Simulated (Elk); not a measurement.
# Collinear magnetic orders of LaMnSi2 with Elk, part 2 of 2

Aim: find out whether LaMnSi2 carries moments, and which collinear order costs least.

Elk 11.2.3 (patched build); PBE; all-electron APW+lo, Dirac cores, scalar-relativistic bands.

So far. Step 2 (Run 1 (ferro ++)): After 25 cycles the largest moment stands at 1.76 μB.

## 3. Order 2, typed as antiferro +-

An opposed order shows whether the pairs that it reverses prefer unlike signs.

elk.in reads:

```
tasks
  0

xctype
  20

rgkmax
  7.0

nempty
  8

swidth
  0.001837

reducebf
  0.5

epsengy
  1e-05

maxscl
  100

lmaxi
  3

spinpol
  .true.

sppath
  './'

avec
  3.95992109415 -16.70517894169 0.00000000000
  3.95992109415 16.70517894169 0.00000000000
  0.00000000000 0.00000000000 7.69685450560

atoms
  3
  'La.in'
  2
  0.8948000000 0.1052000000 0.2500000000   0.000000 0.000000 0.000000
  0.1052000000 0.8948000000 0.7500000000   0.000000 0.000000 0.000000
  'Mn.in'
  2
  0.2522000000 0.7478000000 0.2500000000   0.000000 0.000000 -0.175000
  0.7478000000 0.2522000000 0.7500000000   0.000000 0.000000 0.175000
  'Si.in'
  4
  0.5450000000 0.4550000000 0.2500000000   0.000000 0.000000 0.000000
  0.4550000000 0.5450000000 0.7500000000   0.000000 0.000000 0.000000
  0.6840000000 0.3160000000 0.2500000000   0.000000 0.000000 0.000000
  0.3160000000 0.6840000000 0.7500000000   0.000000 0.000000 0.000000

ngridk
  8 8 8
```

Run with:

```
$ OMP_NUM_THREADS=16 elk
```

Numbers of over 12 decimals in the logs are rounded to 6 here.

What it wrote:

```text
Warning(init1): few empty states an atom for a second variation :    8.000000000
 they are its basis, with spin, DFT+U, afieldc (12 by default), in Hartree-Fock and RDMFT; 30 and more for pressures
Warning(gndstate): core states of species 1 leak from the muffin-tin :   0.2190197912E-03
Warning(gndstate): core states of species 3 leak from the muffin-tin :   0.2505489919E-02

--- INFO.OUT ---
┌─────────────────────────┐
│ Elk code version 11.2.3 │
└─────────────────────────┘

All units are atomic (Hartree, Bohr, etc.)

┌─────────────────────────────────────────────────┐
│ Ground-state run starting from atomic densities │
└─────────────────────────────────────────────────┘

Lattice vectors :
   3.959921094      -16.70517894       0.000000000
   3.959921094       16.70517894       0.000000000
   0.000000000       0.000000000       7.696854506

Species : 1 (La)
 parameters loaded from : La.in
 name : lanthanum
 nuclear charge    :   -57.00000000
 electronic charge :    57.00000000
 atomic mass :    253209.2366
 muffin-tin radius :    2.800000000
 number of radial points in muffin-tin :   1393
 inner part over the whole radius :   0.9924947902E-02
 number on inner part of muffin-tin    :    996
 approximate nuclear radius :   0.9226798129E-04
 number of mesh points to nuclear radius :    505
 atomic positions (lattice), magnetic fields (Cartesian) :
  1 :   0.39480000  0.10520000  0.25000000    0.00000000  0.00000000  0.00000000
  2 :  -0.39480000 -0.10520000 -0.25000000    0.00000000  0.00000000  0.00000000

Species : 2 (Mn)
 parameters loaded from : Mn.in
 name : manganese
 nuclear charge    :   -25.00000000
 electronic charge :    25.00000000
 atomic mass :    100145.9370
 muffin-tin radius :    2.269211188
 number of radial points in muffin-tin :    993
 inner part over the whole radius :   0.9962431190E-02
 number on inner part of muffin-tin    :    699
 approximate nuclear radius :   0.7074591925E-04
 number of mesh points to nuclear radius :    331
 atomic positions (lattice), magnetic fields (Cartesian) :
  1 :  -0.24780000 -0.25220000  0.25000000    0.00000000  0.00000000 -0.17500000
  2 :   0.24780000  0.25220000 -0.25000000    0.00000000  0.00000000  0.17500000

Species : 3 (Si)
 parameters loaded from : Si.in
 name : silicon
 nuclear charge    :   -14.00000000
 electronic charge :    14.00000000
 atomic mass :    51196.73458
 muffin-tin radius :    2.080110256
 number of radial points in muffin-tin :    793
 inner part over the whole radius :   0.9878086989E-02
 number on inner part of muffin-tin    :    552
 approximate nuclear radius :   0.5963282101E-04
 number of mesh points to nuclear radius :    247
 atomic positions (lattice), magnetic fields (Cartesian) :
  1 :   0.04500000  0.45500000  0.25000000    0.00000000  0.00000000  0.00000000
  2 :  -0.04500000 -0.45500000 -0.25000000    0.00000000  0.00000000  0.00000000
  3 :   0.18400000  0.31600000  0.25000000    0.00000000  0.00000000  0.00000000
  4 :  -0.18400000 -0.31600000 -0.25000000    0.00000000  0.00000000  0.00000000

Total number of atoms per unit cell :    8
Total muffin-tin volume :    432.5979740
 ratio of muffin-tin to unit cell volume :   0.4248186203

Spin treatment :
 spin-polarised
 global magnetic field (Cartesian) :    0.000000000       0.000000000       0.000000000
 collinear magnetisation in z-direction

Number of Bravais lattice symmetries :    8
Number of crystal symmetries         :    8
Crystal has inversion symmetry
Real symmetric eigensolver will be used

k-point grid :      8     8     8
k-point offset :    0.000000000       0.000000000       0.000000000
k-point set is reduced with full crystal symmetry group
Total number of k-points :      105

Muffin-tin radius times maximum |G+k| :    7.000000000
 using average radius
Maximum |G+k| for APW functions       :    3.033772925
Maximum (1/2)|G+k|²                   :    4.601889079
Maximum |G| for potential and density :    12.00000000
Constant for pseudocharge density :    8
 order of it for each species :   15  15  15
 order of it for pair densities of each species (exact exchange by exxq0 0: 15) :   14   9   7
Radial integration step length :    1

G-vector grid sizes :     70    70    30
Number of G-vectors :    29661

Maximum angular momentum used for
 APW functions            :    8
 outer part of muffin-tin :    6
 inner part of muffin-tin :    3

Number of empty states         :     64
Total number of valence states :    198
Total number of core states    :    152

Third-order local-orbitals added for an l without core states : T
Total number of local-orbitals :     88

Exchange-correlation functional :     20     0     0
 Perdew-Burke-Ernzerhof, Phys. Rev. Lett. 77, 3865 (1996)
 gradient requirement :    1
 generalised gradient approximation (GGA)

Smearing type :    3
 Fermi-Dirac
Smearing width :   0.1837000000E-02
Effective electronic temperature (K) :    580.0787206

Mixing type :    3
 Broyden mixing, J. Phys. A: Math. Gen. 17, L317 (1984)

Kohn-Sham potential initialised from atomic data

┌──────────────────────────────┐
│ Self-consistent loop started │
└──────────────────────────────┘

┌─────────────────┐
│ Loop number : 1 │
└─────────────────┘

Energies :
 Fermi                       :     0.198343
 sum of occupied eigenvalues :     -12475.093498092
 electron kinetic            :      21699.051091580
 core electron kinetic       :      21330.496957284
 Coulomb                     :     -41576.803494373
 Coulomb potential           :     -33363.345338134
 nuclear-nuclear             :     -2090.1850023460
 electron-nuclear            :     -45651.935626221
 Hartree                     :      6165.3171341941
 Madelung                    :     -24895.130825306
 xc potential                :     -810.61497281930
 xc effective B-field        :    -0.143598
 external B-field            :      0.000000
 exchange                    :     -586.34840019139
 correlation                 :     -10.825413915624
 electron entropic           :    -0.19237143869565E-02
 total energy                :     -20474.928140614
 (external B-field energy excluded from total)

Density of states at Fermi energy :    173.8461695
 (states/Hartree/unit cell)

Estimated indirect band gap :   0.4274527093E-03
 from k-point 105 to k-point 23
Estimated direct band gap   :   0.1838592949E-02
 at k-point 100

Charges :
 core                        :    152.0000000
 valence                     :    68.00000000
 interstitial                :    14.97732085
 muffin-tins (core leakage)
  species : 1 (La)
   atom 1                    :    54.35779136     (  0.2274027377E-03)
   atom 2                    :    54.35779136     (  0.2274027377E-03)
  species : 2 (Mn)
   atom 1                    :    24.30534660     ( -0.2214503123E-06)
   atom 2                    :    24.30534660     ( -0.2214503123E-06)
  species : 3 (Si)
   atom 1                    :    11.75494614     (  0.2524036386E-02)
   atom 2                    :    11.75494614     (  0.2524036386E-02)
   atom 3                    :    12.09325548     (  0.2597235490E-02)
   atom 4                    :    12.09325548     (  0.2597235490E-02)
 total in muffin-tins        :    205.0226792
 total calculated charge     :    219.9891158
 total charge                :    220.0000000
 error                       :   0.1088415690E-01

Moments :
 interstitial                :   0.1090466803E-15
 muffin-tins
  species : 1 (La)
   atom 1                    :  -0.1691330391E-01
   atom 2                    :   0.1691330391E-01
  species : 2 (Mn)
   atom 1                    :    1.954800711
   atom 2                    :   -1.954800711
  species : 3 (Si)
   atom 1                    :   0.9263501526E-02
   atom 2                    :  -0.9263501526E-02
   atom 3                    :   0.6124407634E-02
   atom 4                    :  -0.6124407634E-02
 total in muffin-tins        :    0.000000000
 total moment                :   0.1090466803E-15

[... earlier loops left out ...]

┌──────────────────┐
│ Loop number : 24 │
└──────────────────┘

Energies :
 Fermi                       :     0.332693
 sum of occupied eigenvalues :     -12452.745804340
 electron kinetic            :      21697.290387053
 core electron kinetic       :      21329.032317719
 Coulomb                     :     -41573.625713157
 Coulomb potential           :     -33372.992953040
 nuclear-nuclear             :     -2090.1850023460
 electron-nuclear            :     -45635.679642187
 Hartree                     :      6152.2389313766
 Madelung                    :     -24887.129236637
 xc potential                :     -776.84994407449
 xc effective B-field        :    -0.193291
 external B-field            :      0.000000
 exchange                    :     -585.75826122044
 correlation                 :     -10.822428030835
 electron entropic           :    -0.17817670569316E-02
 total energy                :     -20472.917797122
 (external B-field energy excluded from total)

Density of states at Fermi energy :    153.8320275
 (states/Hartree/unit cell)

Estimated indirect band gap :   0.3204090632E-03
 from k-point 61 to k-point 44
Estimated direct band gap   :   0.2775894299E-02
 at k-point 61

Charges :
 core                        :    152.0000000
 valence                     :    68.00000000
 interstitial                :    15.52816247
 muffin-tins (core leakage)
  species : 1 (La)
   atom 1                    :    54.63030217     (  0.2190197912E-03)
   atom 2                    :    54.63030217     (  0.2190197912E-03)
  species : 2 (Mn)
   atom 1                    :    23.67664662     ( -0.2214509376E-06)
   atom 2                    :    23.67664662     ( -0.2214509376E-06)
  species : 3 (Si)
   atom 1                    :    11.89640787     (  0.2448762001E-02)
   atom 2                    :    11.89640787     (  0.2448762001E-02)
   atom 3                    :    12.03256210     (  0.2505489919E-02)
   atom 4                    :    12.03256210     (  0.2505489919E-02)
 total in muffin-tins        :    204.4718375
 total calculated charge     :    219.9893793
 total charge                :    220.0000000
 error                       :   0.1062071579E-01

Moments :
 interstitial                :  -0.1348281167E-15
 muffin-tins
  species : 1 (La)
   atom 1                    :   0.2153969049E-02
   atom 2                    :  -0.2153969049E-02
  species : 2 (Mn)
   atom 1                    :    2.248603314
   atom 2                    :   -2.248603314
  species : 3 (Si)
   atom 1                    :   0.2482327379E-02
   atom 2                    :  -0.2482327379E-02
   atom 3                    :   0.3188640202E-02
   atom 4                    :  -0.3188640202E-02
 total in muffin-tins        :    0.000000000
 total moment                :  -0.1348281167E-15

┌──────────────────────────────┐
│ Self-consistent loop stopped │
└──────────────────────────────┘

Warning : core states of species 1 leak from the muffin-tin :   0.2190197912E-03

Warning : core states of species 3 leak from the muffin-tin :   0.2505489919E-02

Wrote STATE.OUT
```

Elapsed: 7.9 min, on 16 threads of Arm Neoverse V2, shared host; peak memory 2.2 GiB; 1.9 h of CPU time.

Spin moment in the muffin-tin sphere by atom:

```
atom  spin moment in the muffin-tin sphere (μB)
 La1                                       0.00
 La2                                       0.00
 Mn3                                       2.25
 Mn4                                      -2.25
 Si5                                       0.00
 Si6                                       0.00
 Si7                                       0.00
 Si8                                       0.00
```

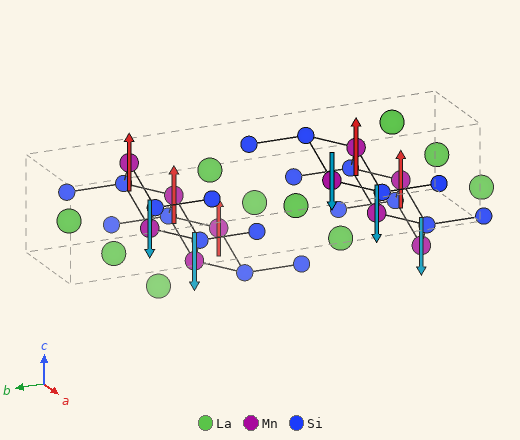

Spin moment in the muffin-tin sphere as arrows, the longest 2.25 μB. Up and down stand for the sign. Arrows give size and sign along the axis of quantisation, drawn up and down the page. The two directions have two colours. 2×1×1 conventional cells are drawn. Some periodic images of atoms are drawn too.

Read from the output:

```
density of states at the Fermi level : 5.653 states/eV/cell
moment between the spheres           : 0 μB
magnetization                        : 0 μB
final state                          : antiferromagnetic
```

It lies 109 meV a seeded atom over the first start, and its largest moment is 2.25 μB against 1.76 μB.

## 4. Start 3: no spin polarisation

A run without seeds gives the energy of the state without moments.

Edit elk.in of step 3 so:

```diff
@@ -15,5 +15,2 @@
 
-reducebf
-  0.5
-
 epsengy
@@ -26,5 +23,2 @@
   3
-
-spinpol
-  .true.
 
@@ -46,4 +40,4 @@
   2
-  0.2522000000 0.7478000000 0.2500000000   0.000000 0.000000 -0.175000
-  0.7478000000 0.2522000000 0.7500000000   0.000000 0.000000 0.175000
+  0.2522000000 0.7478000000 0.2500000000   0.000000 0.000000 0.000000
+  0.7478000000 0.2522000000 0.7500000000   0.000000 0.000000 0.000000
   'Si.in'
```

Run with:

```
$ OMP_NUM_THREADS=16 elk
```

What it wrote:

```text
Warning(gndstate): core states of species 1 leak from the muffin-tin :   0.2190463317E-03
Warning(gndstate): core states of species 3 leak from the muffin-tin :   0.2493127449E-02

--- INFO.OUT ---
┌─────────────────────────┐
│ Elk code version 11.2.3 │
└─────────────────────────┘

All units are atomic (Hartree, Bohr, etc.)

┌─────────────────────────────────────────────────┐
│ Ground-state run starting from atomic densities │
└─────────────────────────────────────────────────┘

Lattice vectors :
[...]
atom 3                    :    12.01432385     (  0.2493127449E-02)
   atom 4                    :    12.01432385     (  0.2493127449E-02)
 total in muffin-tins        :    204.4534495
 total calculated charge     :    219.9894298
 total charge                :    220.0000000
 error                       :   0.1057018670E-01

┌──────────────────────────────┐
│ Self-consistent loop stopped │
└──────────────────────────────┘

Warning : core states of species 1 leak from the muffin-tin :   0.2190463317E-03

Warning : core states of species 3 leak from the muffin-tin :   0.2493127449E-02

Wrote STATE.OUT

[key lines of the parts left out:]
total energy                :     -20472.909246578
```

Run time: 49 s. Hardware: 16 threads; peak memory 0.76 GiB; 12 min of CPU time.

Numbers from this step:

```
density of states at the Fermi level : 8.993 states/eV/cell
final state                          : non-magnetic (no spin polarisation)
```

It lies 225 meV a seeded atom over the first start.

## 5. Energies of the orders

These are free energies at a smearing of 0.05 eV, so its entropy term is in the differences. They are divided by the number of seeded atoms, so that cells of unlike size compare.

Orders:

```
               start        final state  typed order kept  energy over the lowest (meV a seeded atom)  largest sphere moment (μB)  net moment (μB a primitive cell)  DOS at the Fermi level (states/eV a primitive cell)  mesh matched  CPU time (s)
            ferro ++      ferromagnetic               yes                                           0                       1.764                             3.445                                                3.606           yes          6827
        antiferro +-  antiferromagnetic               yes                                         109                       2.249                                 0                                                5.653           yes          6692
no spin polarisation       non-magnetic                 -                                       225.3                           0                                 0                                                8.993           yes         703.4
```

## 6. Summary of results

| Item | Value |
| --- | --- |
| lowest state found | ferromagnetic (typed ferro ++) |
| largest site moment | 1.76 μB |
| next state | antiferromagnetic, 109 meV a seeded atom higher |
| energy gained by spin polarisation | 225 meV a seeded atom |

The lowest state found is ferromagnetic, reached from the start ferro ++, with moments up to 1.76 μB. The next state costs 109 meV a seeded atom. Only 3 starts are shown; other collinear patterns, canted and longer-period orders are not.

[Logs and program files are shortened in this print: banners, set-up blocks, solver, clock and traceback lines can be left out without a mark of their own.]

[Logs are printed without paths, hosts, clocks, repeated set-up lines and the standing remarks that a program may print on its own settings, such as how far it seeks lower states.]

[Hosts, paths, dates, database ids (printed as entryN), source tags and the programs' standing remarks are cut or masked in the printed files.]

[Where a cell is said to come from a database of computed structures, the database is the Materials Project.]
